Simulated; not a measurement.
**Single-point calculation of HfB**

The run: single-point calculation of HfB (Fm-3m, 2 atoms in the cell). Method and program: DFT PBE, scalar-relativistic, plane waves, PAW, no spin polarisation.

The structure derives from an entry of the Crystallography Open Database. Figures and captions count atoms from 1; the log counts them from 0 in places.

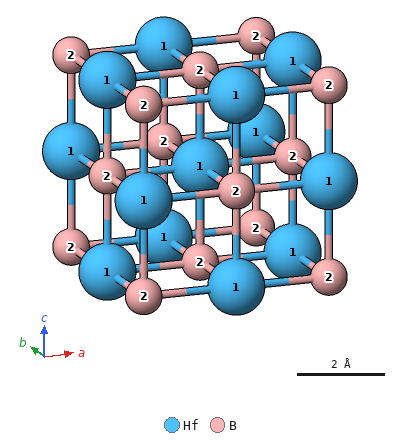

The structure (ball-and-stick view of the cell 4 times as large as that of the calculation, set on its symmetry axes, seen slightly off an axis; atoms are numbered from 1 in the order of the input). Near neighbours in the crystal (not all of them lie inside the picture): Hf has 6 B at 2.31 Å; B has 6 Hf at 2.31 Å.

Results in brief

| quantity | value |
| --- | --- |
| outcome | converged |
| space group (tolerance 0.01 Å) | Fm-3m (225) |
| electrons treated | 29 |
| free energy | −15877.8163 eV |
| Fermi energy | 19.665 eV |
| gap on the k-point mesh | none (metallic) |
| largest force (length of the vector) | under 0.001 eV/Å |
| hardware | 1 thread of Arm Neoverse V2, 112 GiB of memory available, shared host |
| wall time | 2 s |
| peak memory | 0.31 GiB |

Remarks

Spin–orbit coupling is left out, which matters for Hf.

The input
```yaml
crystal:
  lattice:
    - [0.0, 2.31, 2.31]
    - [2.31, 0.0, 2.31]
    - [2.31, 2.31, 0.0]
  atoms:
    - { symbol: Hf, position: [0.5, 0.5, 0.5] }
    - { symbol: B, position: [0.0, 0.0, 0.0] }
basis:
  ecutwfc: 420
  fft_grid_basis: typed
kpoints:
  mp_grid: { grid: [12, 12, 12] }
hamiltonian:
  xc: pbe
  pseudopotentials: { kind: paw }
scf:
  occupations: { method: gaussian, width: 0.05 }
  n_extra_bands: 6
output:
  forces: true
  stress: false
  eigenvalues: true
  bader: false
  write_density: false
  volumetric_format: npy
  band_densities:
    - { e_range: [-0.25, 0.25] }
    - { e_range: [-1.2, 0.0] }
    - { e_range: [0.0, 1.2] }
    - { e_range: [-9.92, -6.6] }
    - { e_range: [-6.6, -3.3] }
  dos:
    e_range: [-30, 8]
    de: 0.02
    method: { smearing: { sigma: 0.03, scheme: gaussian } }
    projected: { site_lists: { B: [B], Hf: [Hf] } }
checkpoint:
  read: start.run
  write: ck
  compress: false
  write_wavefunctions: false
  write_every: 100000
```

Launched with:
```bash
dft run input.yaml --threads 1 --pin off --max-ram 2560MiB --backend cpu --events-out ev --progress --plain --runs-dir out
```

Output
```
scf.n_extra_bands = 6 over 15 filled bands (N_el = 29.0): the run solves 21 bands
Engine: dft, aarch64-unknown-linux-gnu
Pseudopotentials: kind: paw
Pseudopotential: Hf, paw, valence charge 26, recommended cutoff 420 eV (normal), Hf.paw
Pseudopotential: B, paw, valence charge 3, recommended cutoff 420 eV (normal), B.paw
Functional definition: PBE
  parameter kappa = 0.804
  parameter beta = 0.06672455060314922
  exchange = pbe_x(kappa = kappa, mu = beta*pi^2/3)
  correlation = pbe_c(beta = beta)
Crystal: 2 atoms, lattice volume = 24.653 Å³
Basis set: ecut = 420 eV, 531 PW (Γ), exchange–correlation on 48×48×48 points (8 copies of the dense FFT grid, shifted against one another)
Bands: 21, of which v1, the nominal top of the filled ones, is band 15 counted from 1 (14 counted from 0)
Symmetry: 48 space group operations
Space group: Fm-3m (ITA 225), of the structure as read, at distance tolerance 2.9e-5 Å
k-points: 72 of 1728
Non-local potential: Hf, projectors of the file, l = 0: 3, l = 1: 2, l = 2: 2, l = 3: 3
Non-local potential: B, projectors of the file, l = 0: 2, l = 1: 2, l = 2: 1
PAW form: soft (Blöchl's): semilocal exchange-correlation on the pseudo side does not see the compensation charge
PAW one-centre angular grid: Hf, 590 points (default); XC on 64 Gauss nodes
PAW one-centre angular grid: B, 110 points (default); XC on 64 Gauss nodes
Initial density: read from a saved state, or passed on in memory by an earlier SCF of this step, an earlier step, the calling program or the single point that the run made first
Stability of the state it starts from, as read at its close in the unpolarized treatment: not read negative (Ritz values of 1 − χ₀K, real part plus size of imaginary part, from 0.95 to 1.1, by its mixing steps under the symmetry group of the SCF that read it)
Initial wavefunctions: pseudopotential atomic-orbital guess
Functional: x = pbe(κ = 0.804, μ = 0.2195149727645171), c = pbe(β = 0.06672455060314922)
iter 1 solved again at ethr=2.54e-9 eV; its pass at ethr=3.10e-3 eV (dr2=7.37e-7 eV) is discarded
SCF iter   1: F=—  HF=-15877.816347 eV  |F-HF|=—  |Δ(HF+E_count)|=         —  Δρ=2.40e-6  dr2=4.97e-10  ethr=2.54e-9  ⟨swp⟩=4.2  Hψ=11940  notcnv=0
preconditioner: auto → Kerker (q_TF=auto, 2.803 Å⁻¹)  [metal: Δε(μ)=0.031 eV  Ē_g=20.183 eV  σ=0.050 eV  W_gap=0.34  n_scr=14 (ndim 8)  ℏωp=38.9 eV  f_vac=0.000  D(μ)=0.73/eV (n_scr^D=0)]
SCF iter   2: F=-15877.816347 eV  HF=-15877.816347 eV  |F-HF|=3.24e-10  |Δ(HF+E_count)|=   4.24e-8  Δρ=1.52e-6  dr2=1.92e-10  ethr=1.71e-12  ⟨swp⟩=6.6  Hψ=6434  notcnv=0
SCF 1 converged in 2 iterations: F = -15877.816347 eV  dr2 = 1.92e-10
  greatest PAW one-centre occupation: 0.998 electrons in one spin orbital (limit 2), on the Hf atom at site 0 (counted from 0), in its partial waves of l = 0
SCF converged after 2 iterations
Free energy (F): -15877.816347 eV
Harris-Foulkes:  -15877.816347 eV  (|F-HF|=3.24e-10)
Internal energy: -15877.815432 eV  (E = F + TS)
E sigma→0 (E₀):  -15877.815889 eV
Entropy (-TS):   -0.000916 eV (-0.458 meV/atom)
Fermi energy:    19.664911 eV
--- Per-component energies (eV) ---
  E_band       = 120.895186
  E_kinetic    = 478.969594
  E_local      = -5012.994970  (includes V_loc(G=0)·N_el)
  E_nonlocal   = -1229.744755
  E_hartree    = 2389.004787
  E_xc         = -335.099403
  E_vxc        = -308.239193  (∫ρ·V_xc dr)
  E_paw        = -7008.656118  (= ΣΔE_a)
  E_vpaw       = 1414.895081  (= ΣTr[D̂ρ^β])
  E_aug_tail   = -0.000005  (compensation charges beyond the density's cutoff)
  E_ewald      = -5159.294563
  E_smearing   = -0.000916  (= −TS)
  E_closure    = 0.000000  (closes the sum)
  Σ components = -15877.816347   (vs F -15877.816347, Δ=0.00e0)
--- Forces (eV/Å), atoms counted from 1 ---
  atom   1  Hf     0.00000000     0.00000000     0.00000000
  atom   2  B     -0.00000000     0.00000000    -0.00000000
  max |Σ_I F_I| component: 7.09e-29 eV/Å
--- Band table (eV; the first three rows and the last of 72) ---
  k-point 0: bands = ["-40.2239", "-8.7251", "-8.7251", "-8.7251", "9.7889", "9.7894", "9.7894", "9.7894", "9.8805", "9.8805", "9.8805", "10.0926", "21.8276", "21.8276", "21.8276", "23.6963", "23.6963", "23.6963", "23.8438", "23.8438", "31.3429"]
  k-point 1: bands = ["-40.2209", "-8.7770", "-8.7303", "-8.7303", "9.7858", "9.7921", "9.7936", "9.7936", "9.8763", "9.8763", "9.8807", "10.2956", "21.1733", "21.6477", "21.6477", "22.6233", "22.6233", "24.0348", "25.4962", "25.4962", "31.8475"]
  k-point 2: bands = ["-40.2126", "-8.9162", "-8.7446", "-8.7446", "9.7800", "9.8011", "9.8051", "9.8051", "9.8651", "9.8651", "9.8812", "10.8711", "19.9564", "20.6356", "20.6356", "22.8685", "22.8685", "24.4694", "27.4301", "27.4301", "33.1250"]
  k-point 71: bands = ["-40.1633", "-9.1873", "-9.1873", "-8.9883", "9.8174", "9.8232", "9.8232", "9.8314", "9.8477", "9.8477", "9.8540", "14.0150", "18.3302", "18.3302", "18.3828", "25.1778", "25.1778", "27.5353", "27.6624", "30.8240", "36.0460"]
--- Band densities, each state counted as filled ---
  window                                       electrons  max residual (eV)  cut levels
  e_range: [-0.25, 0.25]                        0.442130             2.1e-4           0
  e_range: [-1.2, 0]                            2.351852             2.3e-6           0
  e_range: [0, 1.2]                             0.722222             2.9e-4           0
  e_range: [-9.92, -6.6]                       14.576389             2.4e-6           0
  e_range: [-6.6, -3.3]                         1.789352             2.2e-6           0
```
